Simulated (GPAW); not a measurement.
The C K edge of atom 5 in Al4C3 (R-3m), with 6 Al at 2.17 Å (distorted octahedral, site symmetry -3m), was computed in 3 ways: full core hole (charged cell), half core hole and no core hole. Program and functional: GPAW, LDA, Gaussian full width 0.9 eV up to 4 eV, rising linearly to 3.5 eV at 25 eV; cells of 7 and 28 atoms (the run without a hole in the smaller).

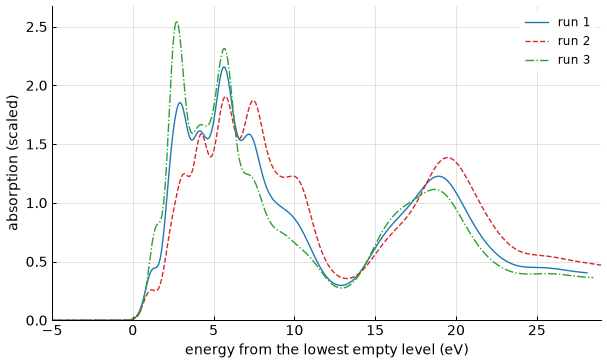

Each run is counted from its own lowest empty level or Fermi level and scaled to a mean of 1 over its first 20 eV.

The database entry behind the starting cell is an old determination (1934), so it need not match the best structure at ambient conditions.

Question: Which run is which?

Run 1: half core hole (area from −2 to 6 eV 7.4, main maxima 2.9 eV (1.85), 4.1 eV (1.61), 5.6 eV (2.16) and 7.2 eV (1.59)). Run 2: no core hole (area from −2 to 6 eV 5.8, main maxima 4.2 eV (1.59), 5.7 eV (1.90), 7.5 eV (1.87) and 19.5 eV (1.38)). Run 3: full core hole (charged cell) (area from −2 to 6 eV 8.6, main maxima 2.7 eV (2.55), 5.7 eV (2.31) and 18.7 eV (1.11)). With each curve scaled to its own mean, the area from −2 to 6 eV with the hole is 8.6 against 5.8, and the centre of weight from −1 to 20 eV moves by -1.0 eV: the hole pulls the absorber's empty states down.

Measured cost of this study's runs, whether or not they are used above (GPAW, LDA, Al4C3, cutoff 430 eV), all on 4 MPI ranks of Intel Xeon Platinum 8559C (Emerald Rapids), shared host:

| run | atoms | k-mesh | spectrum's k-mesh | empty bands | core hole | wall time |
| --- | --- | --- | --- | --- | --- | --- |
| SCF | 7 | 9×9×9 | – | – | – | 2.7 min |
| core-level spectrum | 7 | 9×9×9 | 6×6×6 | 51 | – | 4.3 min |
| core-level spectrum | 28 | 3×3×3 | 3×3×3 | 192 | FCH | 5.1 min |
| core-level spectrum | 28 | 3×3×3 | 3×3×3 | 192 | HCH | 5 min |

[Hosts, paths, dates, database ids (printed as entryN), source tags and the programs' standing remarks are cut or masked in the printed files.]

[Lists of maxima count a maximum above −3 eV only where it reaches 4 % of the highest in the window and stands out from its surroundings by 2 % of it (1.5 % where it reaches 55 %); shoulders and weaker maxima are passed over, and of the rest the first, up to two pre-edge ones and the few strongest are named.]
